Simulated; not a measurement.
# MoSe2: what the settings do to the optical spectrum, part 2 of 2

Aim: to see which settings the spectrum of MoSe2 depends on, and what each costs. The cell comes from an older database entry, whose edges can differ from later determinations, mostly by under a per cent.

DFT, PBE, plane-wave PAW, default files, scalar-relativistic, independent-particle optical response without local fields.

So far. Step 6 (Scissors of 1.6 eV): ε∞ goes from 15.0 to 10.8, the least direct gap goes from 1.38 to 2.98 eV, the onset goes from 1.38 to 2.98 eV and the main peak goes from 2.77 to 4.37 eV, at about the same cost.

The database entry behind the starting cell has ideal inner coordinates that were not refined, so it need not match the best structure at ambient conditions.

### Step 7. Scissors of 2 eV

File input.yaml:

```yaml
crystal:
  lattice:
    - [3.288, 0.0, 0.0]
    - [-1.644, 2.8474915276, 0.0]
    - [0.0, 0.0, 12.9]
  atoms:
    - { symbol: Mo, position: [0.6666666667, 0.3333333333, 0.75] }
    - { symbol: Mo, position: [0.3333333333, 0.6666666667, 0.25] }
    - { symbol: Se, position: [0.6666666667, 0.3333333333, 0.375] }
    - { symbol: Se, position: [0.3333333333, 0.6666666667, 0.875] }
    - { symbol: Se, position: [0.6666666667, 0.3333333333, 0.125] }
    - { symbol: Se, position: [0.3333333333, 0.6666666667, 0.625] }
kpoints:
  mp_grid: { grid: [8, 8, 2] }
scf:
  occupations: { method: fixed }
hamiltonian:
  xc: pbe
  pseudopotentials: { kind: paw }
output:
  optics:
    e_range: [0, 14]
    de: 0.05
    sigma: 0.1
    scissors: 2.0
    nscf_kmesh: { grid: [9, 9, 2] }
    bands: { spectra_wanted_up_to: 14 }
```

Launch:

```sh
dft run input.yaml --threads 4 --pin off --max-ram 8192MiB --backend cpu --events-out ev --progress --plain --runs-dir out
```

Numbers of over 12 decimals in the logs are rounded to 6 here.

The program printed:

```text
[...]
Crystal: 6 atoms, lattice volume = 120.777 Å³
Basis set: ecut = 420 eV, 2395 PW (Γ)
Bands: 56, of which v1, the nominal top of the filled ones, is band 46 counted from 1 (45 counted from 0)
[...]
k-points: 20 of 128
[...]
SCF 1 converged in 10 iterations: F = -31792.218890 eV  dr2 = 7.53e-12
[...]
SCF converged after 10 iterations
Free energy (F): -31792.218890 eV
[...]
Fermi energy:    12.587282 eV
[...]
(head of the table of spectra)
# eps_inf(xx yy zz) = 11.293070 11.293070 7.856067
# eps_inf_bands = all
# eps_inf_summed_bands(xx yy zz) = 11.213426 11.213426 7.780563
# eps_inf_completed(xx yy zz) = 11.293070 11.293070 7.856067
# k_sum = mesh_cells
# eps2_relative_error = 0.0007
# eps_inf_relative_error = 0.0041
# f_sum_n_eff(xx yy zz) = 43.665458 43.665458 44.094434 of n_electrons = 92.000000
# f_sum_n_eff_momentum_only(xx yy zz) = 39.567408 39.567408 39.672598
# n_bands = 83
# n_bands_set_by = photon_energy
# valid_up_to_ev = 18.960574
# evaluated_top_ev = 85.550000
# all_electron_strengths = true
# band_completion = completed
# lanczos_steps = 6
# wanted_up_to_ev = 14.000000
# change_inside_cells = 0.0005 (estimated)
```

It took 2.4 min on 4 threads of Intel Xeon at 2.50GHz (Skylake/Cascade Lake), shared host; peak memory 1.6 GiB.

Read-outs, printed or worked out from the files:

```
electronic dielectric constant ε∞, mean over x, y and z (by symmetry where fewer were run)                                                          : 10.15
absorption onset, first axis (α over 10⁴ cm⁻¹, or the direct gap if that lies higher)                                                               : 3.377 eV
main peak of Im epsilon, first axis                                                                                                                 : 4.772 eV
centre of weight of the strongest loss peak in the window                                                                                           : 10.25 eV
photocurrent from vertical transitions in a film 500 nm thick on a perfect mirror (two passes), AM1.5G, no front reflection, all carriers collected : 0.6487 mA/cm²
least direct gap on the mesh                                                                                                                        : 3.377 eV
bands summed                                                                                                                                        : 83
spectra valid up to                                                                                                                                 : 18.96 eV
electrons in the f-sum                                                                                                                              : 43.67
```

The Im ε, E ∥ x or y has structure finer than the step of the table below, so its rows give means over 0.5 eV, whole bins alone (the curve runs from 0 to 14 eV). Peaks (eV: height): base run 2.75: 29.5, 4.20: 20.2, 9.90: 6.32; scissors of 2 eV 4.75: 29.5, 6.20: 20.2, 11.90: 6.32.

The runs together, line E ∥ x or y. Table of Im ε, E ∥ x or y by photon energy; means over each step:

```csv
photon energy (eV),base run,scissors of 2 eV
0.5,0,0
1.0,0.00554,0
1.5,5.02,0
2.0,10.1,0
2.5,25.5,0
3.0,24.7,0.00554
3.5,15.2,5.02
4.0,16.3,10.1
4.5,15.0,25.5
5.0,11.7,24.7
5.5,9.49,15.2
6.0,8.30,16.3
6.5,5.56,15.0
7.0,3.91,11.7
7.5,3.10,9.49
8.0,1.95,8.30
8.5,2.70,5.56
9.0,3.69,3.91
9.5,4.89,3.10
10.0,5.96,1.95
10.5,4.91,2.70
11.0,4.52,3.69
11.5,3.72,4.89
12.0,2.78,5.96
12.5,2.48,4.91
13.0,2.42,4.52
13.5,2.05,3.72
```

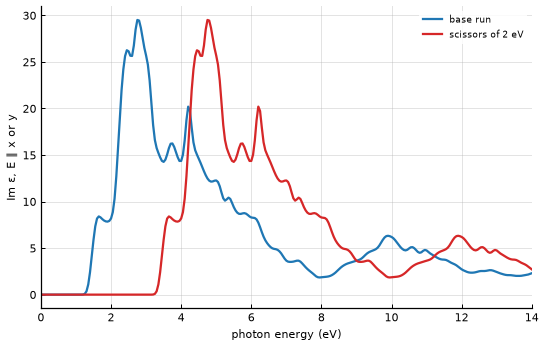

Im ε, E ∥ x or y against photon energy.

ε∞ goes from 15.0 to 10.1, the least direct gap goes from 1.38 to 3.38 eV, the onset goes from 1.38 to 3.38 eV and the main peak goes from 2.77 to 4.77 eV, in 80 % of the base run's time.

### Step 8. The ladder

Times are for 4 threads of Intel Xeon at 2.50GHz (Skylake/Cascade Lake), shared host. The runs compared:

```csv
no.,run,"absorption onset, first axis (α over 10⁴ cm⁻¹, or the direct gap if that lies higher) (eV)","electronic dielectric constant ε∞, mean over x, y and z (by symmetry where fewer were run)","main peak of Im epsilon, first axis (eV)",time,memory (GiB)
1,spectrum,1.377,15.03,2.772,3 min,1.6
2,scissors of 0.4 eV,1.777,13.59,3.172,2.8 min,1.6
3,scissors of 0.8 eV,2.177,12.47,3.572,2.7 min,1.6
4,scissors of 1.2 eV,2.577,11.56,3.972,2.5 min,1.5
5,scissors of 1.6 eV,2.977,10.79,4.372,2.5 min,1.6
6,scissors of 2 eV,3.377,10.15,4.772,2.4 min,1.6
```

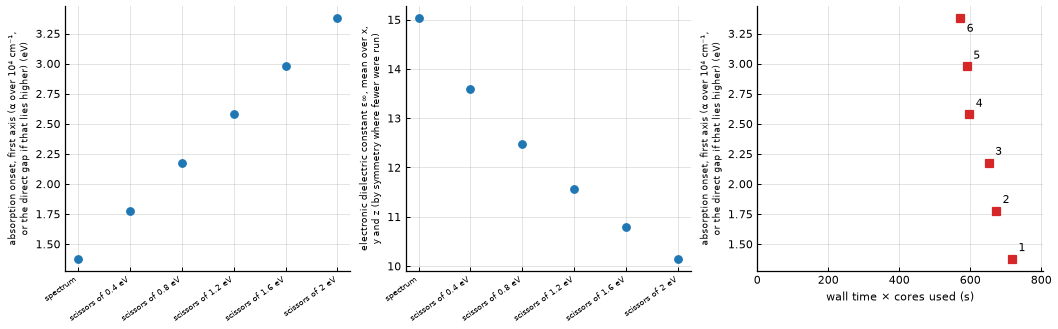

The series as plots; the last panel sets the first result against cost, with the runs numbered as in the table.

### Step 9. Summary of results

```yaml
electronic_dielectric_constant_eps_infinity_mean_over_x_y_and_z_by_symmetry_where_fewer_were_run_independent_particles: 15.0
absorption_onset_first_axis_alpha_over_1e4_cm_minus1_or_the_direct_gap_if_that_lies_higher: 1.38 eV
main_peak_of_im_epsilon_first_axis: 2.77 eV
photocurrent_from_vertical_transitions_in_a_film_500_nm_thick_on_a_perfect_mirror_two_passes_am1p5g_no_front_reflection_all_carriers_collected: 33.7 mA/cm²
```

In words: ε∞ moves most in “scissors of 2 eV” (-32 %), “scissors of 1.6 eV” (-28 %) and “scissors of 1.2 eV” (-23 %). Lines 0.1 eV wide carry a tail of absorption under the direct gap, past the threshold already at 1.33 eV. Across the runs of step 8 the absorption onset, first axis (α over 10⁴ cm⁻¹, or the direct gap if that lies higher) runs from 1.38 eV (spectrum) to 3.38 eV (scissors of 2 eV). Excitons and phonon-assisted transitions are missing, and so are local fields; PBE gaps are as a rule too small, which pulls the onset down and ε∞ up. In the base run ε includes the program's bounded estimate of what the bands above those summed add.

[Logs are printed without paths, hosts, clocks, repeated set-up lines and the standing remarks that a program may print on its own settings, such as how far it seeks lower states.]

[Hosts, paths, dates, database ids (printed as entryN), source tags and the programs' standing remarks are cut or masked in the printed files.]
